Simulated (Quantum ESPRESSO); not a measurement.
Below: the vibrational modes at Γ of SrO, space group Fm-3m.

Level of theory: DFT LDA, scalar-relativistic, plane waves, JTH PAW pseudopotentials, in Quantum ESPRESSO 7.5. Settings: cutoff 60 Ry, 8×8×8 k-mesh, fixed occupations, acoustic sum rule “simple”.

The database entry behind the starting cell differs from later determinations by our own check (about 0.5 % short), so it need not match the best structure at ambient conditions.

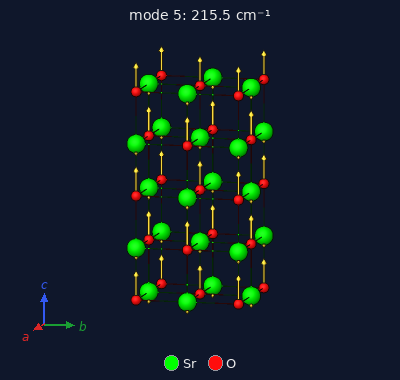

Displacement patterns of mode 5 at Γ; arrows are exaggerated. 1×1×2 conventional cells are drawn. Some periodic images of atoms are drawn too.

Q: What does this show?

2 atoms give 6 modes, of which three are translations at zero and 3 are optical. In the optical mode the centre of mass rests, so O takes the share M(Sr)/(M(O) + M(Sr)) = 85 % of the kinetic energy. The highest mode in this list at Γ, 215.5 cm⁻¹, is mostly motion of O (85 % of the kinetic energy).

Wall times in the study that this comes from, which may hold more runs than are used here (LDA, SrO, 2 atoms, k-mesh 8×8×8, cutoff 60 Ry), on shared hosts:

| program | run | hardware | wall time |
| --- | --- | --- | --- |
| Quantum ESPRESSO's pw.x | SCF | 4 MPI ranks of Arm Neoverse V2 | 5.7 s |
| Quantum ESPRESSO's ph.x | phonons by linear response | 4 MPI ranks of Arm Neoverse V2 | 67 s |
| Quantum ESPRESSO's dynmat.x | zone-centre modes, IR and Raman | 1 thread of Arm Neoverse V2 | 0.45 s |

Each time is that of one step. Some steps read the files of earlier runs, which need not all be listed here.

[Hosts, paths, dates, database ids (printed as entryN), source tags and the programs' standing remarks are cut or masked in the printed files.]
